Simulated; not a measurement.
# SiO₂: Seebeck coefficient against doping

SiO₂ in the tetragonal space group I4̄2d, with a = 4.982 Å and c = 7.336 Å. The bands were computed in the unnamed code with PBEsol on 12 × 12 × 12 k-points. Transport follows from them with one relaxation time τ for all states and with bands that stay as they are when carriers are added.

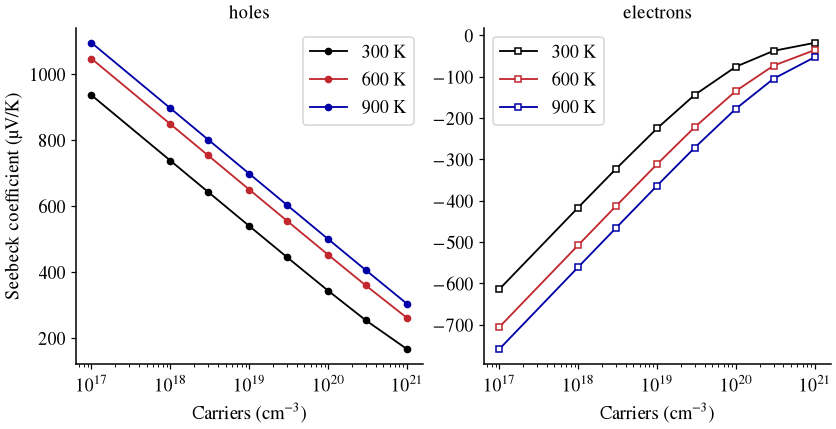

At 300 K and 10²⁰ carriers per cm³, S is 343 µV/K for holes and −76 µV/K for electrons. The density-of-states masses at 300 K, all valleys counted, are 6.7 m_e for holes and 0.55 m_e for electrons; the heavier side has the larger |S|. Between 10¹⁸ and 10¹⁹ cm⁻³ |S| of holes falls by 198 µV/K, close to (k_B/e) ln 10 = 198 µV/K, the step per tenfold doping when carriers are few enough for Boltzmann statistics. At every doping shown |S| is larger at 900 K than at 300 K. A crystal with so wide a gap can hardly be doped like this; the curves show what its bands alone would give. SiO₂ normally takes another structure (P3₁21).

Wall times in the study that this comes from, which may hold more runs than are used here (unnamed code, PBEsol, SiO2, 6 atoms, k-mesh 6×6×6, cutoff 600 eV), all on 8 threads of Arm Neoverse V2, shared host:

| run | dense mesh | runs | wall time |
| --- | --- | --- | --- |
| SCF | – | 1 | 1.2 s |
| cell relaxation | – | 2 | 5.7 to 9.5 s each |
| SCF, dense-mesh levels and bands, from a saved state | 12×12×12 | 1 | 8.7 s |
| SCF and states at listed k-points, from a saved state | – | 1 | 5.7 s |

Each time is that of one step. Some steps read the files of earlier runs, which need not all be listed here.
